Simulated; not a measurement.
# Be: single-point calculation

Be (P2₁/m, 2 atoms in the cell), computed with DFT PBE, scalar-relativistic, plane waves, PAW, no spin polarisation.

The structure derives from an entry of the Crystallography Open Database. It belongs to a series of runs on one base structure; here: atom 1 (Be) moved by (-0.300, +0.000) A along x and z. Figures and captions count atoms from 1; the log counts them from 0 in places.

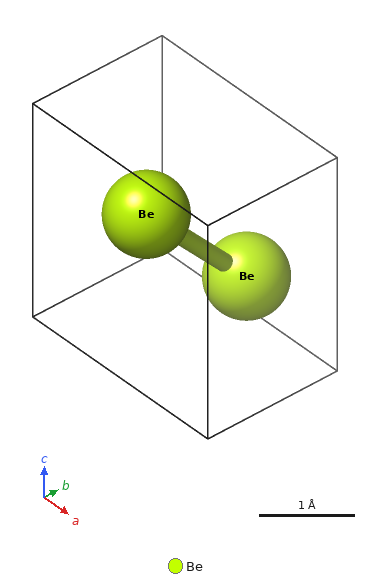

Figure 1. The structure (ball-and-stick view of the cell of the calculation, set on other vectors, seen slightly off an axis). An atom can appear more than once, as a periodic image.

**Input file**
```yaml
crystal:
  lattice:
    - [2.2995019849, 0.0, 0.0]
    - [-1.1497509925, 1.991427135, 0.0]
    - [0.0, 0.0, 3.6009]
  atoms:
    - { symbol: Be, position: [0.2028703018, 0.6666666667, 0.25] }
    - { symbol: Be, position: [0.6666666667, 0.3333333333, 0.75] }
basis:
  ecutwfc: 420
kpoints:
  mp_grid: { grid: [24, 24, 14] }
hamiltonian:
  xc: pbe
scf:
  occupations: { method: gaussian, width: 0.15 }
output:
  forces: true
  stress: true
  eigenvalues: true
  write_density: true
  write_potential: true
  elf: true
  volumetric_format: npy
```

Run on 1 thread of Arm Neoverse V1, 24 GiB of memory available, shared host.

Run as:
```bash
dft run input.yaml --threads 1 --pin off --max-ram 2560MiB --backend cpu --events-out ev --progress --plain --runs-dir out
```

**Output**
```
Engine: dft, aarch64-unknown-linux-gnu
Pseudopotentials: kind: paw
Pseudopotential: Be, paw, valence charge 2, recommended cutoff 420 eV (normal), Be.paw
Functional definition: PBE
  parameter kappa = 0.804
  parameter beta = 0.06672455060314922
  exchange = pbe_x(kappa = kappa, mu = beta*pi^2/3)
  correlation = pbe_c(beta = beta)
Crystal: 2 atoms, lattice volume = 16.490 Å³
Basis set: ecut = 420 eV, 313 PW (Γ), exchange–correlation on 32×32×50 points (8 copies of the dense FFT grid, shifted against one another)
Bands: 6, of which v1, the nominal top of the filled ones, is band 2 counted from 1 (1 counted from 0)
Symmetry: 4 space group operations
Space group: P21/m (ITA 11), of the structure as read, at distance tolerance 2.5e-5 Å
k-points: 2320 of 8064
Non-local potential: Be, projectors of the file, l = 0: 2, l = 1: 2, l = 2: 1
PAW form: soft (Blöchl's): semilocal exchange-correlation on the pseudo side does not see the compensation charge
PAW one-centre angular grid: Be, 110 points (default); XC on 64 Gauss nodes
Initial density: superposition of atomic densities (neutral atoms: chi_scale 0, normalization atom), corrected by the library's trained network
Initial wavefunctions: pseudopotential atomic-orbital guess
Functional: x = pbe(κ = 0.804, μ = 0.2195149727645171), c = pbe(β = 0.06672455060314922)
SCF iter   1: F=—  HF=-185.372216 eV  |F-HF|=—  |Δ(HF+E_count)|=         —  Δρ=1.07e-3  dr2=1.26e-4  ethr=1.77e-3  ⟨swp⟩=5.3  Hψ=118521  notcnv=0
preconditioner: auto → none  [metal: Δε(μ)=0.006 eV  Ē_g=12.453 eV  σ=0.150 eV  W_gap=0.02  n_scr=2 (ndim 8)  ℏωp=18.3 eV  f_vac=0.000  D(μ)=0.14/eV (n_scr^D=0)  sad-step TF]
SCF iter   2: F=—  HF=-185.372270 eV  |F-HF|=—  |Δ(HF+E_count)|=   5.41e-5  Δρ=6.59e-4  dr2=5.03e-5  ethr=3.15e-6  ⟨swp⟩=1.4  Hψ=33600  notcnv=0
SCF iter   3: F=—  HF=-185.372243 eV  |F-HF|=—  |Δ(HF+E_count)|=   2.67e-5  Δρ=2.37e-5  dr2=4.18e-8  ethr=1.26e-6  ⟨swp⟩=1.0  Hψ=13911  notcnv=0
iter 4 did not close the SCF: its close was put off for the readings that it lacked (scf_convergence_deferred on its scf_iter line)
SCF iter   4: F=-185.372243 eV  HF=-185.372243 eV  |F-HF|=1.71e-10  |Δ(HF+E_count)|=   3.21e-7  Δρ=3.13e-6  dr2=1.15e-9  ethr=1.04e-9  ⟨swp⟩=2.2  Hψ=18420  notcnv=0
iter 5 did not close the SCF: its close was put off for the readings that it lacked (scf_convergence_deferred on its scf_iter line)
SCF iter   5: F=-185.372243 eV  HF=-185.372243 eV  |F-HF|=4.66e-12  |Δ(HF+E_count)|=  1.51e-10  Δρ=6.64e-7  dr2=4.35e-11  ethr=2.88e-11  ⟨swp⟩=1.0  Hψ=13918  notcnv=0
SCF iter   6: F=-185.372243 eV  HF=-185.372243 eV  |F-HF|=8.53e-14  |Δ(HF+E_count)|=  5.77e-12  Δρ=2.29e-8  dr2=3.62e-14  ethr=1.09e-12  ⟨swp⟩=3.1  Hψ=44542  notcnv=0
SCF 1 converged in 6 iterations: F = -185.372243 eV  dr2 = 3.62e-14
  greatest PAW one-centre occupation: 0.354 electrons in one spin orbital (limit 2), on the Be atom at site 1 (counted from 0), in its partial waves of l = 0
SCF converged after 6 iterations
Free energy (F): -185.372243 eV
Harris-Foulkes:  -185.372243 eV  (|F-HF|=8.53e-14)
Internal energy: -185.370649 eV  (E = F + TS)
E sigma→0 (E₀):  -185.371446 eV
Entropy (-TS):   -0.001594 eV (-0.797 meV/atom)
Fermi energy:    7.806883 eV
--- Per-component energies (eV) ---
  E_band       = 11.280188
  E_kinetic    = 41.058317
  E_local      = 5.188229  (includes V_loc(G=0)·N_el)
  E_nonlocal   = 8.822419
  E_hartree    = 0.087648
  E_xc         = -39.207318
  E_vxc        = -41.150281  (∫ρ·V_xc dr)
  E_paw        = -119.099028  (= ΣΔE_a)
  E_vpaw       = -2.813790  (= ΣTr[D̂ρ^β])
  E_aug_tail   = -0.000001  (compensation charges beyond the density's cutoff)
  E_ewald      = -82.220915
  E_smearing   = -0.001594  (= −TS)
  E_closure    = 0.000000  (closes the sum)
  Σ components = -185.372243   (vs F -185.372243, Δ=0.00e0)
--- Forces (eV/Å), atoms counted from 1 ---
  atom   1  Be     0.92427452     0.32388637     0.00000000
  atom   2  Be    -0.92427452    -0.32388637     0.00000000
  max |Σ_I F_I| component: 0.00e0 eV/Å
--- Stress (GPa, compression-positive) ---
       -6.163714       5.599584       0.000000
        5.599584      -4.531535       0.000000
        0.000000       0.000000       1.286540
  P = ⅓ Tr σ = -3.1362 GPa (-31.362 kbar)
--- Band table (eV; the first three rows and the last of 2320) ---
  k-point 0: bands = ["-3.3730", "3.4570", "8.8185", "22.4836", "24.3292", "24.4661"]
  k-point 1: bands = ["-3.3292", "3.1870", "9.1885", "22.5248", "24.3470", "24.4847"]
  k-point 2: bands = ["-3.1979", "2.5353", "10.1390", "22.6454", "24.3955", "24.5373"]
  k-point 2319: bands = ["4.6147", "4.6147", "8.3966", "8.3966", "19.2258", "19.2258"]
```

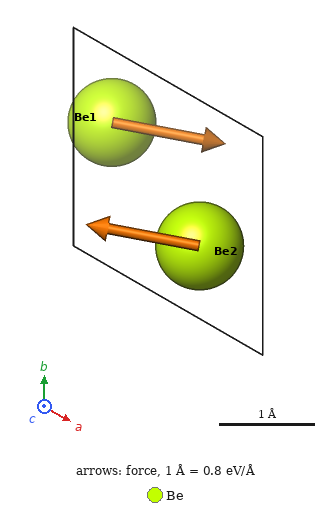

Figure 2. Forces on the atoms as orange arrows (ball-and-stick view of the cell of the calculation, along the c axis; atoms are numbered from 1 in the order of the input). The largest act on Be1, Be2 (0.98 eV/Å). The geometry is not a stationary point of this energy.

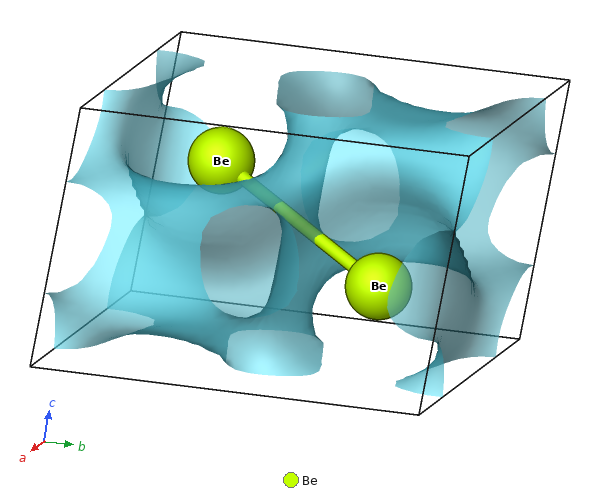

Figure 3. Isosurface of the electron localisation function at 0.55 (cyan), seen slightly off an axis. Only the valence region is drawn (cores and ρ < 0.01 e/Å³ removed). Sticks mark near contacts. The outline is the cell set on symmetry axes. The ELF exceeds this value in one network that runs through the whole crystal, counted in one cell of 2 atoms. Along the contacts the grid gives the following. Be–Be (2.10 Å): the ELF peaks at about 0.70 between the atoms. Be–Be (2.26 Å): the ELF peaks at about 0.65 between the atoms. The fields are those of the smooth PAW valence density.

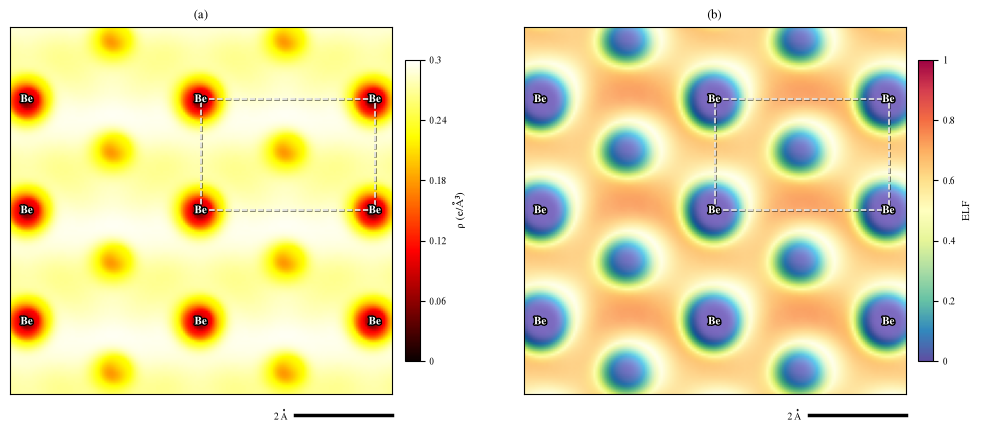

Figure 4. (a) valence charge density (pseudo); (b) electron localisation function on the (100) plane of the conventional cell. Atoms in the plane: Be. Be–Be (2.30 Å): ρ at the midpoint is about 0.27 e/Å³; the ELF peaks at about 0.70 between the atoms. Away from the nuclei the density in this plane falls to 0.25 e/Å³ at its lowest.

**Key numbers**

- outcome: converged
- space group (tolerance 0.01 Å): P2₁/m (11)
- electrons treated: 4
- free energy: −185.3722 eV
- Fermi energy: 7.807 eV
- gap on the k-point mesh: none (metallic)
- pressure: −3.14 GPa
- largest force (length of the vector): 0.979 eV/Å
- wall time: 23 s
- peak memory: 0.56 GiB
